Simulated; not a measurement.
# MgCd3Te4: a closer look at a trial structure

Aim: for this structure of MgCd3Te4, compute bands, density of states and charges, tighten the relaxation and test it by its phonons.

Program: an electronic-structure code. Level of theory: DFT PBE, scalar-relativistic, plane waves, PAW. These are calculated values, not measurements.

## Step 1: Starting point

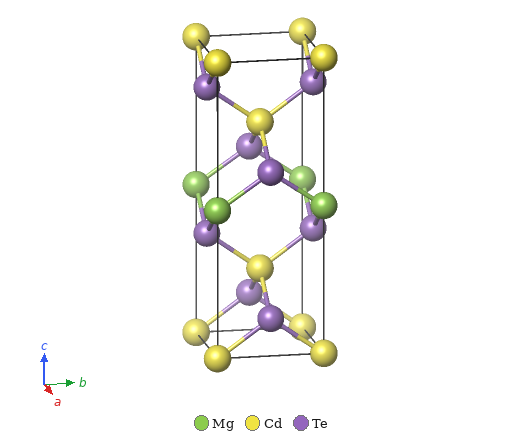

The starting structure, seen slightly off an axis (magnesium green, cadmium yellow, tellurium purple). Atoms on the faces are drawn again on the opposite ones.

Structure file:

```cif
data_structure
_symmetry_space_group_name_H-M 'P 1'
_symmetry_Int_Tables_number 1
_cell_length_a 4.6696
_cell_length_b 4.6696
_cell_length_c 13.1342
_cell_angle_alpha 90.000
_cell_angle_beta 90.000
_cell_angle_gamma 90.000
_cell_volume 286.39
loop_
_atom_site_label
_atom_site_type_symbol
_atom_site_fract_x
_atom_site_fract_y
_atom_site_fract_z
_atom_site_occupancy
Mg1 Mg 0.00000 0.00000 0.50000 1
Cd1 Cd 0.00000 0.00000 0.00000 1
Cd2 Cd 0.50000 0.50000 0.25248 1
Cd3 Cd 0.50000 0.50000 0.74752 1
Te1 Te 0.50000 0.00000 0.37928 1
Te2 Te 0.00000 0.50000 0.62072 1
Te3 Te 0.50000 0.00000 0.87378 1
Te4 Te 0.00000 0.50000 0.12622 1
```

The cell was relaxed beforehand at this level, from a generated guess; it is a trial structure. At a tolerance of 0.02 Å it has space group P-4m2 (No. 115); it has 35.80 Å³/atom, an uncorrected energy of -0.57 eV/atom over the elements.

## Step 2: Bands, states and charges

Contents of input.yaml:

```yaml
crystal:
  lattice:
    - [4.6695665622, 0.0, 0.0]
    - [0.0, 4.6695665622, 0.0]
    - [0.0, 0.0, 13.1342220825]
  atoms:
    - { symbol: Mg, position: [0.0, 0.0, 0.5] }
    - { symbol: Cd, position: [0.0, 0.0, 0.0] }
    - { symbol: Cd, position: [0.5, 0.5, 0.2524848027] }
    - { symbol: Cd, position: [0.5, 0.5, 0.7475151973] }
    - { symbol: Te, position: [0.5, 0.0, 0.3792830323] }
    - { symbol: Te, position: [0.0, 0.5, 0.6207169677] }
    - { symbol: Te, position: [0.5, 0.0, 0.8737790606] }
    - { symbol: Te, position: [0.0, 0.5, 0.1262209394] }
basis:
  ecutwfc: 420
kpoints:
  mp_grid: { grid: [6, 6, 2] }
  band_path:
    path:
      - [[0.0, 0.0, 0.0], [0.0, 0.5, 0.0], [0.5, 0.5, 0.0], [0.0, 0.0, 0.0], [0.0, 0.0, 0.5], [0.0, 0.5, 0.5], [0.5, 0.5, 0.5], [0.0, 0.0, 0.5]]
      - [[0.0, 0.5, 0.0], [0.0, 0.5, 0.5]]
      - [[0.5, 0.5, 0.0], [0.5, 0.5, 0.5]]
    npoints: 14
hamiltonian:
  xc: pbe
scf:
  occupations: { method: gaussian, width: 0.02 }
  n_extra_bands: 20
output:
  forces: true
  stress: true
  eigenvalues: true
  populations: true
  dos: { projected: true, de: 0.02, nscf_kmesh: { grid: [9, 9, 3] } }
  bader: true
  write_density: true
  write_potential: true
  elf: true
  volumetric_format: npy
```

Launch:

```
dft run input.yaml --threads 1 --pin off --max-ram 2560MiB --backend cpu --events-out ev --progress --plain --runs-dir out
```

The program printed:

```text
Warning: RAYON_NUM_THREADS=1 ignored (pool sized by the plan → 1); use --threads N
scf.n_extra_bands = 20 over 67 filled bands (N_el = 134.0): the run solves 87 bands
Engine: dft, x86_64-unknown-linux-gnu
Pseudopotentials: kind: paw
Pseudopotential: Mg, paw, valence charge 10, recommended cutoff 420 eV (normal), Mg.paw
Pseudopotential: Cd, paw, valence charge 20, recommended cutoff 420 eV (normal), Cd.paw
Pseudopotential: Te, paw, valence charge 16, recommended cutoff 420 eV (normal), Te.paw
Functional definition: PBE
  parameter kappa = 0.804
  parameter beta = 0.06672455060314922
  exchange = pbe_x(kappa = kappa, mu = beta*pi^2/3)
  correlation = pbe_c(beta = beta)
Crystal: 8 atoms, lattice volume = 286.390 Å³
Basis set: ecut = 420 eV, 5555 PW (Γ), exchange–correlation on 64×64×180 points (8 copies of the dense FFT grid, shifted against one another)
Bands: 87, of which v1, the nominal top of the filled ones, is band 67 counted from 1 (66 counted from 0)
Symmetry: 8 space group operations
Space group: P-4m2 (ITA 115), of the structure as read, at distance tolerance 6.6e-5 Å
k-points: 20 of 72
Non-local potential: Mg, projectors of the file, l = 0: 3, l = 1: 2, l = 2: 1
Non-local potential: Cd, projectors of the file, l = 0: 3, l = 1: 2, l = 2: 2, l = 3: 1
Non-local potential: Te, projectors of the file, l = 0: 2, l = 1: 2, l = 2: 2, l = 3: 2
PAW form: soft (Blöchl's): semilocal exchange-correlation on the pseudo side does not see the compensation charge
PAW one-centre angular grid: Mg, 110 points (default); XC on 64 Gauss nodes
PAW one-centre angular grid: Cd, 590 points (default); XC on 64 Gauss nodes
PAW one-centre angular grid: Te, 590 points (default); XC on 64 Gauss nodes
Initial density: superposition of atomic densities (neutral atoms: chi_scale 0, normalization atom), corrected by the library's trained network
Initial wavefunctions: pseudopotential atomic-orbital guess
Functional: x = pbe(κ = 0.804, μ = 0.2195149727645171), c = pbe(β = 0.06672455060314922)
SCF iter   1: F=—  HF=-54611.525031 eV  |F-HF|=—  |Δ(HF+E_count)|=         —  Δρ=1.26e-3  dr2=1.59e-2  ethr=1.77e-3  ⟨swp⟩=7.0  Hψ=7115  notcnv=0  defer=97
preconditioner: auto → Resta (q_TF=auto, 2.404 Å⁻¹)  ε∞=3.2  [insulator: Δε(μ)=0.934 eV  Ē_g=11.520 eV  σ=0.020 eV  W_gap=1.00  n_scr=74 (ndim 8)  ℏωp=17.3 eV  f_vac=0.190  D(μ)=0.00/eV (n_scr^D=0)  ε∞_Penn≈3.2]
SCF iter   2: F=—  HF=-54611.522544 eV  |F-HF|=—  |Δ(HF+E_count)|=   2.49e-3  Δρ=6.82e-4  dr2=3.08e-3  ethr=1.19e-5  ⟨swp⟩=2.2  Hψ=3083  notcnv=0  defer=278
SCF iter   3: F=—  HF=-54611.522313 eV  |F-HF|=—  |Δ(HF+E_count)|=   2.31e-4  Δρ=1.89e-4  dr2=2.86e-4  ethr=2.30e-6  ⟨swp⟩=2.0  Hψ=2193  notcnv=0  defer=278
SCF iter   4: F=—  HF=-54611.522425 eV  |F-HF|=—  |Δ(HF+E_count)|=   1.13e-4  Δρ=9.48e-5  dr2=4.53e-5  ethr=2.13e-7  ⟨swp⟩=2.0  Hψ=1885  notcnv=0  defer=278
SCF iter   5: F=—  HF=-54611.522518 eV  |F-HF|=—  |Δ(HF+E_count)|=   9.30e-5  Δρ=3.88e-5  dr2=4.87e-6  ethr=3.38e-8  ⟨swp⟩=2.7  Hψ=2611  notcnv=0  defer=278
SCF iter   6: F=—  HF=-54611.522523 eV  |F-HF|=—  |Δ(HF+E_count)|=   5.21e-6  Δρ=2.35e-5  dr2=1.39e-6  ethr=3.64e-9  ⟨swp⟩=2.0  Hψ=2762  notcnv=0  defer=278
SCF iter   7: F=-54611.522524 eV  HF=-54611.522524 eV  |F-HF|=1.65e-7  |Δ(HF+E_count)|=   4.49e-7  Δρ=4.95e-6  dr2=6.81e-8  ethr=7.46e-11  ⟨swp⟩=15.4  Hψ=15434  notcnv=0
SCF 1 converged in 7 iterations: F = -54611.522524 eV  dr2 = 6.81e-8
NSCF: frozen V_eff on 129 k-points
NSCF: frozen V_eff on 30 k-points
SCF converged after 7 iterations
Free energy (F): -54611.522524 eV
Harris-Foulkes:  -54611.522524 eV  (|F-HF|=1.65e-7)
Internal energy: -54611.522524 eV  (E = F + TS)
E sigma→0 (E₀):  -54611.522524 eV
Fermi energy:    6.495215 eV
--- Per-component energies (eV) ---
  E_band       = -3131.008210
  E_kinetic    = 2309.604305
  E_local      = -20511.893036  (includes V_loc(G=0)·N_el)
  E_nonlocal   = -1044.299555
  E_hartree    = 10202.266714
  E_xc         = -1054.366730
  E_vxc        = -1116.138608  (∫ρ·V_xc dr)
  E_paw        = -31194.055766  (= ΣΔE_a)
  E_vpaw       = -3172.821169  (= ΣTr[D̂ρ^β])
  E_aug_tail   = -0.000722  (compensation charges beyond the density's cutoff)
  E_ewald      = -13318.777734
  E_smearing   = -0.000000  (= −TS)
  E_closure    = 0.000000  (closes the sum)
  Σ components = -54611.522524   (vs F -54611.522524, Δ=0.00e0)
--- Forces (eV/Å), atoms counted from 1 ---
  atom   1  Mg    -0.00000000    -0.00000000     0.00000000
  atom   2  Cd    -0.00000000     0.00000000     0.00000000
  atom   3  Cd    -0.00000000     0.00000000    -0.00005191
  atom   4  Cd    -0.00000000     0.00000000     0.00005191
  atom   5  Te     0.00000000     0.00000000    -0.00008132
  atom   6  Te     0.00000000     0.00000000     0.00008132
  atom   7  Te     0.00000000    -0.00000000    -0.00038367
  atom   8  Te     0.00000000     0.00000000     0.00038367
  max |Σ_I F_I| component: 4.23e-16 eV/Å
--- Stress (GPa, compression-positive) ---
       -0.020681       0.000000       0.000000
        0.000000      -0.020681       0.000000
        0.000000       0.000000       0.003196
  P = ⅓ Tr σ = -0.0127 GPa (-0.127 kbar)
--- Band table (eV; the first three rows and the last of 20) ---
  k-point 0: bands = ["-95.8597", "-95.8597", "-95.8504", "-69.5032", "-56.9224", "-56.9224", "-56.9223", "-56.9223", "-56.9215", "-56.9215", "-56.9129", "-56.9129", "-56.9121", "-36.2612", "-36.2557", "-36.2557", "-29.7607", "-29.7607", "-29.7604", "-29.7604", "-29.7599", "-29.7597", "-29.7552", "-29.7551", "-29.7536", "-29.7534", "-29.6264", "-29.6263", "-29.6257", "-29.6257", "-29.6029", "-29.6027", "-29.5917", "-29.5917", "-29.5861", "-29.5860", "-4.6702", "-4.4220", "-4.4139", "-4.0942", "-1.9412", "-1.9412", "-1.8991", "-1.8991", "-1.8989", "-1.8450", "-1.8450", "-1.8190", "-1.7743", "-1.7692", "-1.7381", "-1.7320", "-1.7190", "-1.7174", "-1.4311", "2.2346", "3.4282", "3.8401", "4.4362", "4.4362", "5.0130", "5.0130", "5.1873", "5.1873", "5.9936", "6.0155", "6.0155", "6.9746", "8.7548", "8.8230", "9.0025", "9.3768", "9.5181", "9.5722", "10.8392", "10.8392", "10.8479", "12.4213", "12.4213", "12.6250", "12.6250", "12.6919", "12.8993", "13.6684", "14.5858", "14.8212", "14.9890"]
  k-point 1: bands = ["-95.8597", "-95.8597", "-95.8504", "-69.5032", "-56.9224", "-56.9224", "-56.9223", "-56.9223", "-56.9215", "-56.9215", "-56.9129", "-56.9129", "-56.9121", "-36.2612", "-36.2557", "-36.2557", "-29.7607", "-29.7607", "-29.7604", "-29.7604", "-29.7599", "-29.7597", "-29.7552", "-29.7551", "-29.7536", "-29.7534", "-29.6264", "-29.6263", "-29.6257", "-29.6257", "-29.6029", "-29.6027", "-29.5917", "-29.5917", "-29.5861", "-29.5860", "-4.6274", "-4.5560", "-4.3051", "-4.1113", "-1.9418", "-1.9418", "-1.9126", "-1.8979", "-1.8979", "-1.8456", "-1.8456", "-1.8180", "-1.7842", "-1.7548", "-1.7381", "-1.7321", "-1.7190", "-1.6745", "-1.4721", "2.4755", "2.8072", "4.5558", "4.5558", "4.6783", "4.6783", "4.7143", "5.1151", "5.5925", "5.5925", "5.8133", "5.8133", "7.9312", "8.2498", "8.7922", "9.0325", "9.1583", "9.2485", "10.2524", "10.2896", "11.2610", "11.2610", "11.4153", "11.4153", "13.4973", "13.6265", "13.7974", "13.8769", "13.8769", "13.9436", "14.0857", "14.0857"]
  k-point 2: bands = ["-95.8597", "-95.8597", "-95.8504", "-69.5032", "-56.9224", "-56.9224", "-56.9223", "-56.9223", "-56.9215", "-56.9215", "-56.9129", "-56.9129", "-56.9121", "-36.2612", "-36.2557", "-36.2557", "-29.7607", "-29.7607", "-29.7604", "-29.7604", "-29.7598", "-29.7597", "-29.7551", "-29.7551", "-29.7536", "-29.7534", "-29.6263", "-29.6262", "-29.6257", "-29.6257", "-29.6029", "-29.6027", "-29.5918", "-29.5917", "-29.5860", "-29.5859", "-4.6099", "-4.3978", "-4.3747", "-4.0918", "-1.9350", "-1.9207", "-1.9084", "-1.8994", "-1.8667", "-1.8520", "-1.8280", "-1.7910", "-1.7693", "-1.7534", "-1.7420", "-1.7356", "-1.7245", "-1.6790", "-1.4004", "2.2847", "3.0874", "3.4172", "4.0430", "4.5575", "4.8128", "5.0787", "5.0800", "5.1620", "5.2451", "5.7105", "5.9542", "7.8948", "8.8301", "8.9215", "9.2803", "9.7968", "10.1817", "10.2699", "10.6877", "10.9728", "11.2555", "11.7206", "11.8931", "12.0644", "12.2681", "13.7466", "13.8121", "13.8914", "13.8934", "14.2018", "14.3695"]
  k-point 19: bands = ["-95.8597", "-95.8597", "-95.8504", "-69.5032", "-56.9224", "-56.9224", "-56.9223", "-56.9223", "-56.9215", "-56.9215", "-56.9130", "-56.9130", "-56.9121", "-36.2611", "-36.2558", "-36.2558", "-29.7610", "-29.7608", "-29.7606", "-29.7604", "-29.7592", "-29.7592", "-29.7549", "-29.7549", "-29.7536", "-29.7536", "-29.6261", "-29.6258", "-29.6258", "-29.6256", "-29.6029", "-29.6029", "-29.5924", "-29.5916", "-29.5856", "-29.5856", "-4.2663", "-4.2663", "-4.0380", "-4.0380", "-1.8445", "-1.8445", "-1.8435", "-1.8380", "-1.8258", "-1.8114", "-1.7920", "-1.7780", "-1.7478", "-1.7273", "-1.7231", "-1.5459", "-1.5459", "-1.2839", "-1.2839", "2.1237", "2.1770", "2.1955", "2.8126", "4.1281", "4.2476", "4.2588", "4.2790", "4.3113", "4.3113", "4.3467", "4.3467", "9.1219", "9.3349", "9.3349", "9.3745", "9.4040", "9.5511", "9.5511", "10.1562", "13.3503", "13.3503", "13.3852", "13.5329", "13.5411", "13.5411", "13.5710", "13.7785", "14.9208", "15.3214", "15.3453", "15.3664"]
--- Löwdin populations: 8 sites ---
  site symbol       q [e]
     0     Mg      8.6902
     1     Cd     18.8754
     2     Cd     18.8759
     3     Cd     18.8759
     4     Te     17.0384
     5     Te     17.0384
     6     Te     16.9158
     7     Te     16.9158
  spilling = 0.005777 (of n_electrons = 134.000000)
--- Bader charges: 8 sites ---
  site symbol  charge [e]  shift [e]
     0     Mg      1.5326     0.0004
     1     Cd      0.5276     0.0005
     2     Cd      0.5313     0.0005
     3     Cd      0.5313     0.0005
     4     Te     -1.0333     0.0000
     5     Te     -1.0333     0.0000
     6     Te     -0.5281     0.0005
     7     Te     -0.5281     0.0005
  estimated error of the sums over rays = 2.5e-4 e
```

Run time: 2.6 min. Hardware: 1 thread of AMD EPYC 9R45 (Zen 5), shared host; peak memory 1.7 GiB.

Per atom:

```
atom  Löwdin electrons  Bader charge (e)  Bader volume (Å³)
 Mg1              8.69             +1.53                8.7
 Cd2             18.88             +0.53               26.4
 Cd3             18.88             +0.53               26.4
 Cd4             18.88             +0.53               26.4
 Te5             17.04             -1.03               53.3
 Te6             17.04             -1.03               53.3
 Te7             16.92             -0.53               45.7
 Te8             16.92             -0.53               45.7
```

The Löwdin counts miss 0.77 of the 134 electrons, which the atomic orbitals do not span, so they are no charges.

bands.tsv at the labelled points (eV, zero at the valence-band top; the bands nearest the gap):

```
point  band 64  band 65  band 66  band 67  band 68  band 69  band 70  band 71
    Γ    -0.83    -0.02     0.00     0.00     0.96     2.74     2.81     2.99
    X    -0.63    -0.58    -0.57    -0.57     1.86     2.21     3.16     3.57
    M    -1.55    -1.54    -1.54    -1.52     2.58     2.76     2.76     3.07
    Γ    -0.83    -0.02     0.00     0.00     0.96     2.74     2.81     2.99
    Z    -0.42    -0.42    -0.20    -0.20     1.92     2.23     2.78     3.02
    R    -0.87    -0.63    -0.57    -0.57     2.49     2.52     2.57     3.30
    A    -1.70    -1.70    -1.67    -1.67     3.11     3.32     3.32     3.36
    Z    -0.42    -0.42    -0.20    -0.20     1.92     2.23     2.78     3.02
    X    -0.63    -0.58    -0.57    -0.57     1.86     2.21     3.16     3.57
    R    -0.87    -0.63    -0.57    -0.57     2.49     2.52     2.57     3.30
    M    -1.55    -1.54    -1.54    -1.52     2.58     2.76     2.76     3.07
    A    -1.70    -1.70    -1.67    -1.67     3.11     3.32     3.32     3.36
```

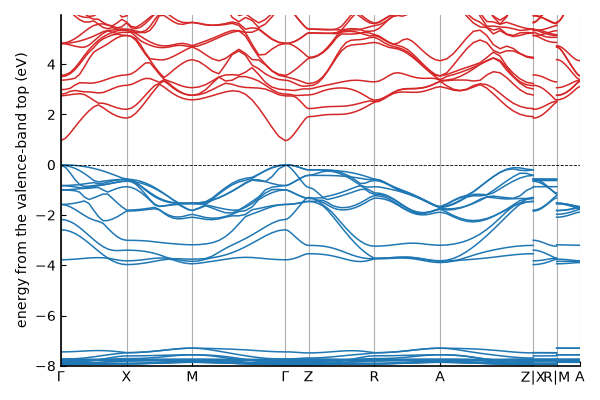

Bands along the path; filled bands blue, empty bands red. Deeper bands lie below the window drawn.

States per cell in windows of 1 eV, from dos.tsv and pdos.tsv (zero at the valence-band top):

| from | to | total | Cd 5s | Cd 4d | Te 5p |
| --- | --- | --- | --- | --- | --- |
| -7 | -6 | 0.00 | 0.00 | 0.00 | 0.00 |
| -6 | -5 | 0.00 | 0.00 | 0.00 | 0.00 |
| -5 | -4 | 0.00 | 0.00 | 0.00 | 0.00 |
| -4 | -3 | 5.87 | 1.76 | 0.06 | 3.56 |
| -3 | -2 | 2.96 | 0.22 | 0.05 | 2.31 |
| -2 | -1 | 9.22 | 0.14 | 0.15 | 8.43 |
| -1 | 0 | 5.95 | 0.03 | 0.15 | 5.51 |
| 0 | 1 | 0.01 | 0.00 | 0.00 | 0.01 |
| 1 | 2 | 0.18 | 0.09 | 0.00 | 0.05 |
| 2 | 3 | 3.36 | 1.39 | 0.01 | 1.01 |
| 3 | 4 | 5.36 | 1.10 | 0.01 | 1.12 |
| 4 | 5 | 5.78 | 0.26 | 0.00 | 0.50 |
| 5 | 6 | 7.98 | 0.11 | 0.00 | 0.32 |

Below -7 eV lie 110 or so more states.

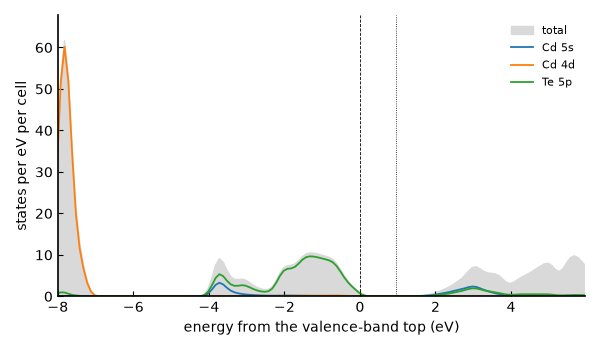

Total and projected density of states, smoothed over about 0.40 eV. The dotted line marks the lowest empty level found on the path.

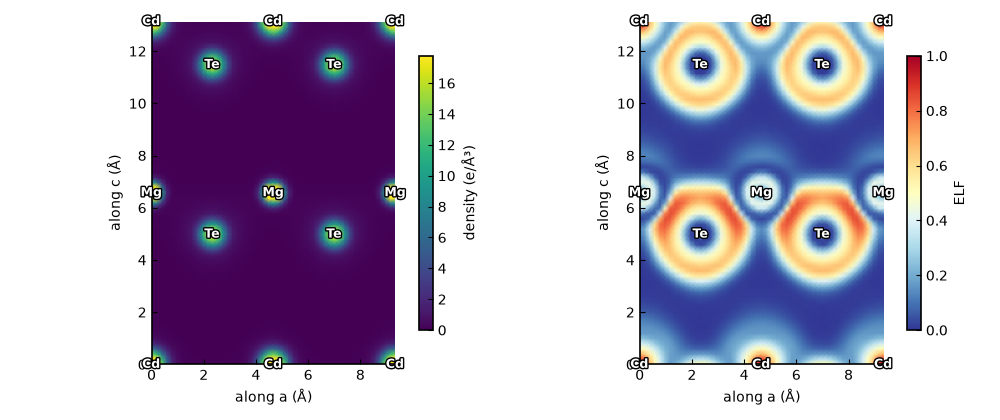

Density (left) and ELF (right) in a lattice plane of the grid's cell (edges 4.67 and 13.13 Å, at 0.000 of the third edge), which holds Mg and Cd and Te. Only atoms in the plane are labelled; the density scale stops at 17.77 e/Å³. Both are smooth fields of the valence electrons: close to the nuclei they are not physical.

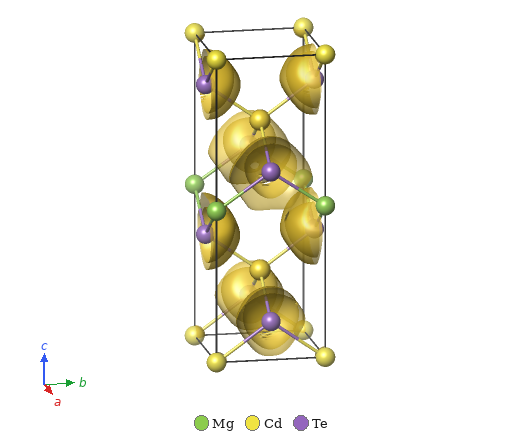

Surface of ELF = 0.63, drawn in one cell.

The highest ELF values outside the cores: 0.85 on the Te–Mg line, 1.4 Å from Te; 0.69 beside Te, off the lines to its neighbours, 1.3 Å from Te; 0.68 on the Te–Cd line, 1.3 Å from Te.

(Continued in part 2 of 3.)
